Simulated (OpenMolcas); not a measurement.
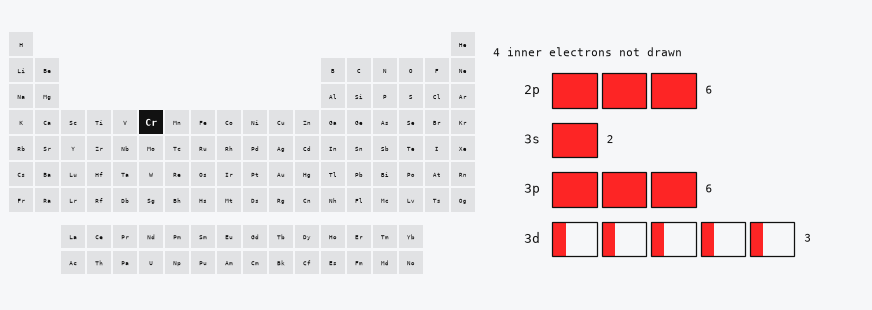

*Left, the place of chromium in the periodic table; right, the outer shells of the leading configuration of the lowest level: a box for each of the 2l + 1 orbitals, shaded by the share of the shell that is filled, with the electron count at the right.*

# Multiconfigurational calculation: Cr³⁺ (part 1 of 2)

System: Cr³⁺, among 4 point charges of −1.6 e at 1.97 Å, tetrahedron (Td), whose field is part of the energies.
Method: state-averaged CASSCF, active space 3 electrons in the shell 3d, basis ANO-RCC-VDZP, DKH2 scalar Hamiltonian, spin-orbit coupling by RASSI with atomic mean-field integrals (OpenMolcas).

**Input file**
```
&GATEWAY
Coord
1

Cr 0.0 0.0 0.0
Basis=ANO-RCC-VDZP
Group=NoSym
NoMove
AngMom=0.0 0.0 0.0
AMFI
XField
4 Angstrom 0
1.137380 1.137380 1.137380 -1.600000
1.137380 -1.137380 -1.137380 -1.600000
-1.137380 1.137380 -1.137380 -1.600000
-1.137380 -1.137380 1.137380 -1.600000
&SEWARD
&RASSCF
FileOrb=start.orb
Symmetry=1
Spin=4
nActEl=3 0 0
Inactive=9
Ras2=5
CIRoot=10 10 1
SDav=10
CIMx=300
Iter=120 100
PrWF=0.3
OrbListing=Nothing
MaxOrb=0
>>> COPY $Project.JobIph JOB001
&RASSCF
FileOrb=start.orb
Symmetry=1
Spin=2
nActEl=3 0 0
Inactive=9
Ras2=5
CIRoot=40 40 1
SDav=40
CIMx=300
Iter=120 100
PrWF=0.3
OrbListing=Nothing
MaxOrb=0
>>> COPY $Project.JobIph JOB002
&RASSI
NrOfJobIphs=2 10 40
1 2 3 4 5 6 7 8 9 10
1 2 3 4 5 6 7 8 9 10 11 12 13 14 15 16 17 18 19 20 21 22 23 24 25 26 27
28 29 30 31 32 33 34 35 36 37 38 39 40
IphNames
JOB001
JOB002
EJob
SpinOrbit
DIPRint=1.0
SOCoupling=1000.0
Subsets=2
Property=9
'ANGMOM' 1 'ANGMOM' 2 'ANGMOM' 3 'MLTPL  1' 1 'MLTPL  1' 2 'MLTPL  1' 3
'AMFI' 1 'AMFI' 2 'AMFI' 3
SOProperty=3
'ANGMOM' 1 'ANGMOM' 2 'ANGMOM' 3
```

The file start.orb holds starting orbitals from an earlier step. A driver script formed the levels outside the program, from RASSI's spin-orbit matrix and the active-space energies, averaged over the components of each term or state.

Command:
```bash
OMP_NUM_THREADS=1 MOLCAS_MEM=1689 MOLCAS_PROJECT=a pymolcas a.inp > a.log  # once for each step of the input, in one work folder
```

**The program's output (extracts)**
```
--- SEWARD ---
Basis set label: CR.ANO-RCC...5S4P2D1F.

      Electronic valence basis set:
      ------------------
      Associated Effective Charge  24.000000 au
      Associated Actual Charge     24.000000 au
      Nuclear Model: Point charge

      Shell  nPrim  nBasis  Cartesian Spherical Contaminant
         s      21       5        X
         p      15       4        X
         d      10       2                 X
         f       6       1                 X
                  Relativistic Douglas-Kroll-Hess integrals:
                    - DKH order of Hamiltonian: 2
                    - DKH order of Properties : 0
                  Atomic mean-field integrals
--- RASSCF ---
Wave function specifications:
      -----------------------------

      Number of closed shell electrons          18
      Number of electrons in active shells       3
      Max number of holes in RAS1 space          0
      Max nr of electrons in RAS3 space          0
      Number of inactive orbitals                9
      Number of active orbitals                  5
      Number of secondary orbitals              20
      Spin quantum number                      1.5
      State symmetry                             1
Orbital specifications:
      -----------------------

      Symmetry species                           1
                                                 a
      Frozen orbitals                            0
      Inactive orbitals                          9
      Active orbitals                            5
      RAS1 orbitals                              0
      RAS2 orbitals                              5
      RAS3 orbitals                              0
      Secondary orbitals                        20
      Deleted orbitals                           0
      Number of basis functions                 34
      Number of CSFs                            10
      Number of root(s) required                10
      Iter CI   SX   CI       RASSCF       Energy    max ROT     max BLB   max BLB  Level Ln srch  Step   QN
          iter iter root      energy       change     param      element    value   shift minimum  type update
 Nr of preliminary CI iterations:   1
      Total energies have been shifted. Add                -1000.00 au
        1   1    7    0   -52.64905770    0.00E+00  -2.20E-01*   8  21 1 -3.80E-01*  0.04   0.00    SX    NO
        2   1    7    0   -52.87337253   -2.24E-01*  5.25E-02    9  22 1  2.17E-01*  0.34   0.00    SX    NO
        3   1    7    0   -52.89511091   -2.17E-02* -2.56E-02    7  20 1 -4.91E-02*  0.22   0.00    SX    NO
        4   1    7    0   -52.89739763   -2.29E-03*  9.08E-03    9  22 1  2.54E-02*  0.26   0.00    SX    NO
        5   1    6    0   -52.89778827   -3.91E-04*  2.76E-03    8  21 1 -9.19E-03*  0.24   0.72    QN   YES
        6   1    5    0   -52.89786086   -7.26E-05*  6.98E-05    9  10 1  1.43E-04*  0.25   1.01    QN   YES
        7   1    5    0   -52.89786091   -5.25E-08*  2.02E-05    8  13 1  5.23E-05   0.25   1.31    QN   YES
        8   1    4    0   -52.89786092   -4.58E-09  -2.20E-06    9  10 1  6.18E-06   0.25   1.05    QN   YES
      Convergence after  8 iterations
        9   1    4    0   -52.89786092   -7.46E-11  -2.20E-06    6  16 1 -1.28E-06   0.25   1.05    QN   YES
      Natural orbitals and occupation numbers for root  1
      sym 1:   0.891778   0.108222   1.000000   0.108222   0.891778
      Natural orbitals and occupation numbers for root  2
      sym 1:   0.042361   0.042361   1.000000   0.957639   0.957639
      Natural orbitals and occupation numbers for root  3
      sym 1:   0.046547   0.953453   0.953453   0.046547   1.000000
::    RASSCF root number  1 Total energy:  -1052.92619121
::    RASSCF root number  2 Total energy:  -1052.92619121
::    RASSCF root number  3 Total energy:  -1052.92619121
::    RASSCF root number  4 Total energy:  -1052.92007432
::    RASSCF root number  5 Total energy:  -1052.92007432
::    RASSCF root number  6 Total energy:  -1052.92007432
::    RASSCF root number  7 Total energy:  -1052.91251723
::    RASSCF root number  8 Total energy:  -1052.84243179
::    RASSCF root number  9 Total energy:  -1052.84243179
::    RASSCF root number 10 Total energy:  -1052.84243179
--- RASSCF ---
Wave function specifications:
      -----------------------------

      Number of closed shell electrons          18
      Number of electrons in active shells       3
      Max number of holes in RAS1 space          0
      Max nr of electrons in RAS3 space          0
      Number of inactive orbitals                9
      Number of active orbitals                  5
      Number of secondary orbitals              20
      Spin quantum number                      0.5
      State symmetry                             1
Orbital specifications:
      -----------------------

      Symmetry species                           1
                                                 a
      Frozen orbitals                            0
      Inactive orbitals                          9
      Active orbitals                            5
      RAS1 orbitals                              0
      RAS2 orbitals                              5
      RAS3 orbitals                              0
      Secondary orbitals                        20
      Deleted orbitals                           0
      Number of basis functions                 34
      Number of CSFs                            40
      Number of root(s) required                40
      Iter CI   SX   CI       RASSCF       Energy    max ROT     max BLB   max BLB  Level Ln srch  Step   QN
          iter iter root      energy       change     param      element    value   shift minimum  type update
 Nr of preliminary CI iterations:   1
      Total energies have been shifted. Add                -1000.00 au
        1   1    6    0   -52.78276082    0.00E+00  -1.68E-02   10  23 1 -1.36E-02*  0.25   0.00    SX    NO
        2   1    6    0   -52.78380286   -1.04E-03*  2.53E-03    7  20 1 -1.49E-02*  0.23   0.00    SX    NO
        3   1    6    0   -52.78389925   -9.64E-05* -1.97E-03    7  20 1  3.22E-03*  0.23   0.00    SX    NO
        4   1    6    0   -52.78391261   -1.34E-05* -6.25E-04    7  20 1 -1.95E-03*  0.23   0.00    SX    NO
        5   1    6    0   -52.78391476   -2.14E-06* -2.14E-04    7  20 1  6.88E-04*  0.23   0.71    QN   YES
        6   1    4    0   -52.78391520   -4.42E-07* -7.60E-06    6  16 1 -1.91E-05   0.23   1.01    QN   YES
        7   1    3    0   -52.78391520   -6.64E-10  -1.66E-06    6  16 1 -4.89E-06   0.23   1.27    QN   YES
      Convergence after  7 iterations
        8   1    3    0   -52.78391520   -3.27E-11  -1.66E-06    8  10 1 -2.78E-07   0.23   1.27    QN   YES
      Natural orbitals and occupation numbers for root  1
      sym 1:   0.344552   0.259570   0.790630   0.264150   1.341098
      Natural orbitals and occupation numbers for root  2
      sym 1:   0.319278   0.234296   1.341098   0.314698   0.790630
      Natural orbitals and occupation numbers for root  3
      sym 1:   0.429073   0.524243   0.704421   0.506251   0.836013
::    RASSCF root number  1 Total energy:  -1052.84504887
::    RASSCF root number  2 Total energy:  -1052.84504887
::    RASSCF root number  3 Total energy:  -1052.84360336
::    RASSCF root number  4 Total energy:  -1052.84360336
::    RASSCF root number  5 Total energy:  -1052.84360336
::    RASSCF root number  6 Total energy:  -1052.84197843
::    RASSCF root number  7 Total energy:  -1052.84197843
::    RASSCF root number  8 Total energy:  -1052.84197843
::    RASSCF root number  9 Total energy:  -1052.83972839
::    RASSCF root number 10 Total energy:  -1052.81897767
::    RASSCF root number 11 Total energy:  -1052.81897767
::    RASSCF root number 12 Total energy:  -1052.81897767
::    RASSCF root number 13 Total energy:  -1052.81655997
::    RASSCF root number 14 Total energy:  -1052.81655997
::    RASSCF root number 15 Total energy:  -1052.81655997
::    RASSCF root number 16 Total energy:  -1052.81600966
::    RASSCF root number 17 Total energy:  -1052.81600966
::    RASSCF root number 18 Total energy:  -1052.81600966
::    RASSCF root number 19 Total energy:  -1052.81485931
::    RASSCF root number 20 Total energy:  -1052.81485931
::    RASSCF root number 21 Total energy:  -1052.80994576
::    RASSCF root number 22 Total energy:  -1052.80994576
::    RASSCF root number 23 Total energy:  -1052.80994576
::    RASSCF root number 24 Total energy:  -1052.80546220
::    RASSCF root number 25 Total energy:  -1052.80546220
::    RASSCF root number 26 Total energy:  -1052.80396385
::    RASSCF root number 27 Total energy:  -1052.80396385
::    RASSCF root number 28 Total energy:  -1052.80396385
::    RASSCF root number 29 Total energy:  -1052.73852215
::    RASSCF root number 30 Total energy:  -1052.73852215
```

(Continued in part 2.) Outcome of the run: converged.

Cost: the OpenMolcas run behind this took 9 s of wall time on one thread of Arm Neoverse V2. The host was shared, so the time is rough.
